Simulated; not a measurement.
# AlPH (doublet): one geometry, many settings at scale of all distances = 1.520

Aim: run AlPH (doublet) at one geometry under a spread of methods and options, and see what each costs and gives.

The runs use an electronic-structure code, Gaussian basis; the settings change from run to run.

23 further runs of the same task are left out: 1 for a mislabelled method, 19 that didn't finish, 3 set aside as unsound or not needed.

## (1) The system

The geometry derives from a PBE0/def2-TZVP stationary point (not a proven minimum). All distances are scaled together.

3 atoms, charge 0, spin multiplicity 2.

Atoms are counted from 1 here; the program's logs count them from 0.

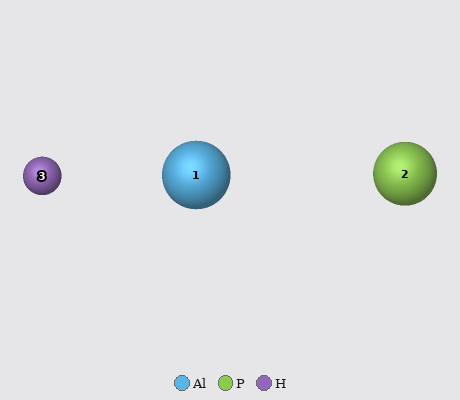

The structure; aluminium blue, phosphorus green, hydrogen purple; atoms are numbered from 1 in the order of the file.

## (2) BCCD on UHF/def2-mTZVP

The input, in.yaml:

```yaml
crystal:
  periodic: [false, false, false]
  atoms:
    - {symbol: Al, position_ang: [0.000000, 0.000000, 0.285152]}
    - {symbol: P, position_ang: [0.000000, 0.000000, -2.974032]}
    - {symbol: H, position_ang: [0.000000, 0.000000, 2.688880]}
basis:
  gaussian: {orbitals: def2-mTZVP}
magnetization: {spin_polarized: true, initial_magnetization: 1}
hamiltonian: {pseudopotentials: {relativity: scalar}}
correlation: {method: bccd, electrons: outside_noble_gas}
output: {forces: true}
```

Run with:

```sh
$ dft run in.yaml --threads 1 --pin off --events-out ev --progress --plain --max-ram 2393MiB
```

Output, shortened:

```text
Functional definition: HF
  name "HF"
  cite "Fock, Z. Phys. 61, 126 (1930) doi:10.1007/BF01340294"
  parent pbe
[...]
401 factors; integrals over basis functions are off by at most 4.1e-4 eV
[...]
mean field -15897.21506085 eV, -584.2118779670 hartree, gradient 3.7e-6 eV, S^2 2.728109; 26 other end points of the search recorded, 0 dependent functions left out
determinant -15897.21506085 eV, -584.2118779670 hartree, with singles and doubles -15900.53030670 eV, -584.3337110048 hartree
determinant -15897.20003957 eV, -584.2113259451 hartree, with singles and doubles -15901.02521563 eV, -584.3518985725 hartree
determinant -15897.06576884 eV, -584.2063915866 hartree, with singles and doubles -15900.93549964 eV, -584.3486015704 hartree
determinant -15896.33038356 eV, -584.1793666760 hartree, with singles and doubles -15899.86675858 eV, -584.3093260610 hartree
determinant -15896.32937692 eV, -584.1793296829 hartree, with singles and doubles -15899.82596031 eV, -584.3078267523 hartree
determinant -15896.30040221 eV, -584.1782648819 hartree, with singles and doubles -15900.36844782 eV, -584.3277628006 hartree
determinant -15896.29887783 eV, -584.1782088619 hartree, with singles and doubles -15900.37236081 eV, -584.3279066004 hartree
determinant -15896.26487117 eV, -584.1769591402 hartree, with singles and doubles -15899.89000563 eV, -584.3101803742 hartree
[...]
determinant -15895.63416984 eV, -584.1537812938 hartree, with singles and doubles -15899.85055208 eV, -584.3087304831 hartree
determinant -15895.00925066 eV, -584.1308159376 hartree, with singles and doubles -15899.27581305 eV, -584.2876092135 hartree
determinant -15897.21506085 eV, -584.2118779670 hartree, with singles and doubles -15900.55784697 eV, -584.3347230908 hartree
determinant -15897.20003957 eV, -584.2113259451 hartree, with singles and doubles -15901.05787512 eV, -584.3530987865 hartree
determinant -15897.06576884 eV, -584.2063915866 hartree, with singles and doubles -15901.01118149 eV, -584.3513828272 hartree
10 core orbitals not correlated: weight in the atoms' cores, before any rotation towards them, 1.000 or more for the frozen orbitals, at most 0.000 for the correlated occupied ones
reference -15897.20003957 eV, -584.2113259451 hartree; 5, 4 occupied and 32, 33 virtual orbitals, 401 factors
second order -2.57321690 eV of doubles, -0.00000000 eV of singles
cycle   1  -3.86453162 eV  change   -6.7e-3 eV  update   1.6e-2
[...]
cycle  25  -3.87050140 eV  change    9.2e-8 eV  update   1.1e-7
WARN: the results are in doubt because among natural orbitals the method converges to other amplitudes
[...]
Total energy: -15901.07054097 eV, -584.3535642480 hartree
Relativity: scalar
Atom 0 at     0.000000     0.000000     0.285152 Å, force    -0.000000     0.000000     1.063096 eV/Å
Atom 1 at     0.000000     0.000000    -2.974032 Å, force     0.000000    -0.000000     0.280375 eV/Å
Atom 2 at     0.000000     0.000000     2.688880 Å, force    -0.000000     0.000000    -1.343471 eV/Å
Dipole moment:    -0.000000    -0.000000    -0.158864 e Å
In doubt: among natural orbitals the method converges to other amplitudes
```

Wall time 15 s (1 thread of Arm Neoverse V1, shared host).

From the report: ⟨S²⟩ of the determinant 2.024 (pure doublet: 0.75); correlation -3.8705 eV; largest double amplitude 0.16. The determinant is far from a pure spin state, so its energy mixes those of several spin states (harmless only where they are near-degenerate, as at dissociation). The program marks this result as in doubt; its last lines say why.

## (3) CASCI(1,3)/6-31G

The input, in.yaml:

```yaml
crystal:
  periodic: [false, false, false]
  atoms:
    - {symbol: Al, position_ang: [0.000000, 0.000000, 0.285152]}
    - {symbol: P, position_ang: [0.000000, 0.000000, -2.974032]}
    - {symbol: H, position_ang: [0.000000, 0.000000, 2.688880]}
basis:
  gaussian: {orbitals: 6-31G}
magnetization: {spin_polarized: false, initial_magnetization: 1}
correlation: {active_space: {window: {electrons: 1, orbitals: 3}, fixed_orbitals: true}}
accuracy: high
output: {forces: true}
```

Launched as before.

Output, shortened:

```text
Functional definition: HF
  name "HF"
  cite "Fock, Z. Phys. 61, 126 (1930) doi:10.1007/BF01340294"
  parent pbe
[...]
555 factors; integrals over basis functions are off by at most 3.6e-9 eV
[...]
mean field -15864.08615309 eV, -582.9944130621 hartree, gradient 9.5e-8 eV, S^2 0.750000; 16 other end points of the search recorded, 0 dependent functions left out
reference -15864.08615309 eV, -582.9944130621 hartree; 15, 14 occupied and 13, 14 virtual orbitals, 555 factors
state -15864.08615309 eV, -582.9944130621 hartree
[...]
Total energy: -15864.08615309 eV, -582.9944130621 hartree
Atom 0 at     0.000000     0.000000     0.285152 Å, force     0.000000     0.000000     1.735591 eV/Å
Atom 1 at     0.000000     0.000000    -2.974032 Å, force     0.000000    -0.000000     0.701449 eV/Å
Atom 2 at     0.000000     0.000000     2.688880 Å, force    -0.000000    -0.000000    -2.437040 eV/Å
Dipole moment:    -0.000000    -0.000000    -0.060000 e Å
```

Wall time 1.2 s (1 thread of Arm Neoverse V1, shared host).

From the report: 2 determinants; active occupations 1.00, 0.00, 0.00. With so small a space the active step adds no correlation: the energy is the mean field's.

## (4) BCCD on ROHF/STO-3G

The input, in.yaml:

```yaml
crystal:
  periodic: [false, false, false]
  atoms:
    - {symbol: Al, position_ang: [0.000000, 0.000000, 0.285152]}
    - {symbol: P, position_ang: [0.000000, 0.000000, -2.974032]}
    - {symbol: H, position_ang: [0.000000, 0.000000, 2.688880]}
basis:
  gaussian: {orbitals: STO-3G}
magnetization: {spin_polarized: false, initial_magnetization: 1}
correlation: {method: bccd, electrons: valence}
scf: {lower_state_search: off}
output: {forces: true}
```

Same command.

Output, shortened:

```text
Functional definition: HF
  name "HF"
  cite "Fock, Z. Phys. 61, 126 (1930) doi:10.1007/BF01340294"
  parent pbe
[...]
193 factors; integrals over basis functions are off by at most 6.6e-5 eV
[...]
mean field -15677.51685155 eV, -576.1381176918 hartree, gradient 1.6e-6 eV, S^2 0.750000; 0 other end points of the search recorded, 0 dependent functions left out
10 core orbitals not correlated: weight in the atoms' cores, before any rotation towards them, 1.000 or more for the frozen orbitals, at most 0.000 for the correlated occupied ones
reference -15677.51685155 eV, -576.1381176918 hartree; 5, 4 occupied and 4, 5 virtual orbitals, 193 factors
second order -1.38344879 eV of doubles, -0.00162774 eV of singles
cycle   1  -1.86464675 eV  change   -4.8e-1 eV  update   1.1e-1
[...]
cycle  35  -2.45644246 eV  change   -4.6e-8 eV  update   1.1e-7
[...]
Total energy: -15679.97329401 eV, -576.2283902872 hartree
Atom 0 at     0.000000     0.000000     0.285152 Å, force     0.000000     0.000000     2.842678 eV/Å
Atom 1 at     0.000000     0.000000    -2.974032 Å, force    -0.000000     0.000000     0.812498 eV/Å
Atom 2 at     0.000000     0.000000     2.688880 Å, force     0.000000    -0.000000    -3.655176 eV/Å
Dipole moment:     0.000000    -0.000000    -0.304301 e Å
Checks for a lower state left out: starts, cluster_reference, orbital_swaps, neighbouring_geometries, increment
```

Run time: 0.66 s. Hardware: 1 thread of Arm Neoverse V1, shared host.

From the report: correlation -2.4564 eV; largest double amplitude 0.39.

## (5) MRCISD+Q(5,4)/6-31G

The input, in.yaml:

```yaml
crystal:
  periodic: [false, false, false]
  atoms:
    - {symbol: Al, position_ang: [0.000000, 0.000000, 0.285152]}
    - {symbol: P, position_ang: [0.000000, 0.000000, -2.974032]}
    - {symbol: H, position_ang: [0.000000, 0.000000, 2.688880]}
basis:
  gaussian: {orbitals: 6-31G}
magnetization: {spin_polarized: false, initial_magnetization: 1}
correlation: {method: fic_mrcisd_q, electrons: all, active_space: {window: {electrons: 5, orbitals: 4}}}
accuracy: high
```

Same command.

Output, shortened:

```text
Functional definition: HF
  name "HF"
  cite "Fock, Z. Phys. 61, 126 (1930) doi:10.1007/BF01340294"
  parent pbe
[...]
555 factors; integrals over basis functions are off by at most 3.6e-9 eV
[...]
mean field -15864.08615309 eV, -582.9944130621 hartree, gradient 9.5e-8 eV, S^2 0.750000; 16 other end points of the search recorded, 0 dependent functions left out
reference -15864.08615309 eV, -582.9944130621 hartree; 15, 14 occupied and 13, 14 virtual orbitals, 555 factors
state -15864.96645116 eV, -583.0267634197 hartree
contracted CI cycle   1: correlation 0.00000000 eV, 0.0000000000 hartree, residual 9.78e0 eV
contracted CI cycle   2: correlation -1.78262662 eV, -0.0655103199 hartree, residual 3.23e0 eV
contracted CI cycle   3: correlation -1.97595346 eV, -0.0726149502 hartree, residual 1.11e0 eV
[...]
contracted CI cycle  17: correlation -2.05738347 eV, -0.0756074481 hartree, residual 4.06e-4 eV
contracted CI cycle  18: correlation -2.05738348 eV, -0.0756074483 hartree, residual 2.39e-4 eV
contracted CI cycle  19: correlation -2.05738348 eV, -0.0756074484 hartree, residual 1.80e-4 eV
contracted CI cycle  20: correlation -2.05738348 eV, -0.0756074484 hartree, residual 8.64e-5 eV
contracted CI cycle  21: correlation -2.05738348 eV, -0.0756074484 hartree, residual 3.68e-5 eV
contracted CI cycle  22: correlation -2.05738348 eV, -0.0756074484 hartree, residual 1.62e-5 eV
contracted CI cycle  23: correlation -2.05738348 eV, -0.0756074484 hartree, residual 8.91e-6 eV
contracted CI cycle  24: correlation -2.05738348 eV, -0.0756074484 hartree, residual 5.35e-6 eV
contracted CI cycle  25: correlation -2.05738348 eV, -0.0756074484 hartree, residual 2.75e-6 eV
state -15864.96645116 eV, -583.0267634197 hartree; corrected -15867.34341434 eV, -583.1141152054 hartree
Total energy: -15867.34341434 eV, -583.1141152054 hartree
```

It took 3.7 s on 1 thread of Arm Neoverse V1, shared host.

From the report: 12 determinants; active occupations 2.00, 1.86, 1.00, 0.14.

## (6) CCSD(T) on ROHF/6-31++G**

The input, in.yaml:

```yaml
crystal:
  periodic: [false, false, false]
  atoms:
    - {symbol: Al, position_ang: [0.000000, 0.000000, 0.285152]}
    - {symbol: P, position_ang: [0.000000, 0.000000, -2.974032]}
    - {symbol: H, position_ang: [0.000000, 0.000000, 2.688880]}
basis:
  gaussian: {orbitals: "6-31++G**", point_charges: [{charge: -0.50, position_ang: [4.967, 0.636, -0.543]}]}
magnetization: {spin_polarized: false, initial_magnetization: 1}
correlation: {method: ccsd_t, electrons: valence}
scf: {omitted_lower_state_checks: [cluster_reference]}
output: {forces: true}
```

Same command.

Output, shortened:

```text
Functional definition: HF
  name "HF"
  cite "Fock, Z. Phys. 61, 126 (1930) doi:10.1007/BF01340294"
  parent pbe
[...]
430 factors; integrals over basis functions are off by at most 7.7e-4 eV
[...]
mean field -15864.46197427 eV, -583.0082242359 hartree, gradient 3.6e-6 eV, S^2 0.750000; 15 other end points of the search recorded, 0 dependent functions left out
10 core orbitals not correlated: weight in the atoms' cores, before any rotation towards them, 1.000 or more for the frozen orbitals, at most 0.000 for the correlated occupied ones
reference -15864.46197427 eV, -583.0082242359 hartree; 5, 4 occupied and 37, 38 virtual orbitals, 430 factors
second order -3.31134947 eV of doubles, -0.05700865 eV of singles
cycle   1  -4.06840617 eV  change   -7.0e-1 eV  update   1.1e-1
[...]
cycle  16  -4.65417255 eV  change   -1.9e-8 eV  update   1.6e-8
perturbative correction -0.23856178 eV, -0.0087669836 hartree
WARN: the results are in doubt because among natural orbitals full CI differs from the method by -0.133 eV
[...]
Total energy: -15869.35470859 eV, -583.1880289058 hartree
Atom 0 at     0.000000     0.000000     0.285152 Å, force     0.125281     0.016042     0.119946 eV/Å
Atom 1 at     0.000000     0.000000    -2.974032 Å, force    -0.048177    -0.006169     1.539659 eV/Å
Atom 2 at     0.000000     0.000000     2.688880 Å, force    -0.020012    -0.002562    -1.691052 eV/Å
Dipole moment:     0.104337     0.013360     0.352543 e Å
In doubt: among natural orbitals full CI differs from the method by -0.133 eV
Checks for a lower state left out: cluster_reference
```

It took 8 s on 1 thread of Arm Neoverse V1, shared host.

From the report: correlation -4.8927 eV; T1 0.064; largest double amplitude 0.16. The program marks this result as in doubt; its last lines say why.

(Part 1 of 2 ends here.)
